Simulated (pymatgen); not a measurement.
# EuAl₂Ge₂: X-ray and neutron lines compared

EuAl₂Ge₂ in the trigonal space group P3̄m1; a = 4.214 Å and c = 7.320 Å. The two patterns below are simulations from the same structure, for Cu Kα radiation (1.5418 Å) and neutrons of 1.909 Å (without magnetic scattering). The axis Q = 4π sin θ/λ doesn’t depend on the wavelength, so lines of the same planes stand at the same place.

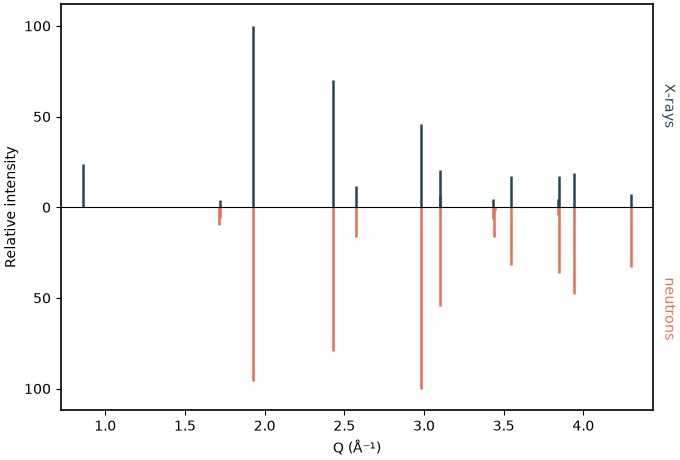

In the range that both cover, (011) (d = 3.266 Å) is the strongest line with X-rays and (110) (d = 2.107 Å) with neutrons. (110) goes from 46 % with X-rays to 100 % with neutrons. X-rays scatter from electrons, so Eu with 63 of them outweighs Al with 13, and the atoms' scattering falls off towards high Q. Neutrons scatter from nuclei, without such a fall-off, and with scattering lengths that have nothing to do with the number of electrons: 7.2 fm for Eu, 8.2 fm for Ge and 3.4 fm for Al. Both patterns are scaled to their strongest line in the range shown; lines under about 1 % are missing.

Measured cost of the runs behind these results (pymatgen, EuAl2Ge2), all on 1 thread of Intel Xeon 6975P-C (Granite Rapids), shared host:

| run | wall time |
| --- | --- |
| X-ray powder pattern | 1.1 s |
| neutron powder pattern | 1.1 s |
